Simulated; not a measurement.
# ZrAs₂ seen along its three axes

ZrAs₂, orthorhombic, space group Pnma (No. 62), with a = 6.677 Å, b = 3.616 Å and c = 8.902 Å. This is the relaxed structure, by PBEsol with D3(BJ) dispersion.

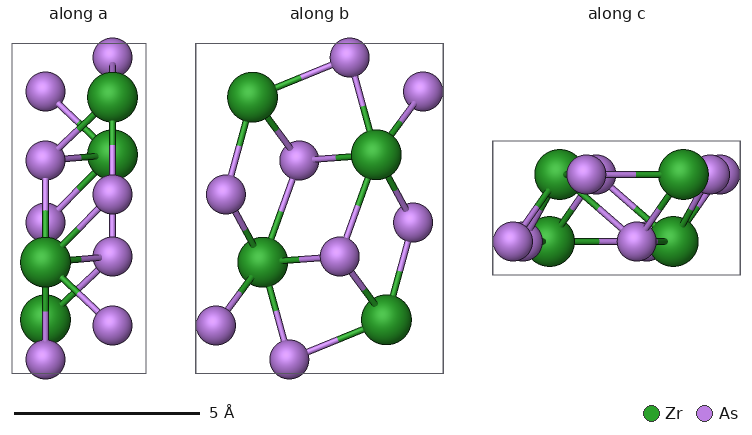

All three outlines are rectangles: b and c (3.62 by 8.90 Å) down a, a and c (6.68 by 8.90 Å) down b and a and b (6.68 by 3.62 Å) down c.

The run (cell relaxation, PBEsol+D3(BJ), ZrAs2, 12 atoms, k-mesh 6×12×6, cutoff 420 eV) took 14 s on 1 × NVIDIA GB200 (shared by up to 2 runs) with 16 threads of Arm Neoverse V2, shared host.
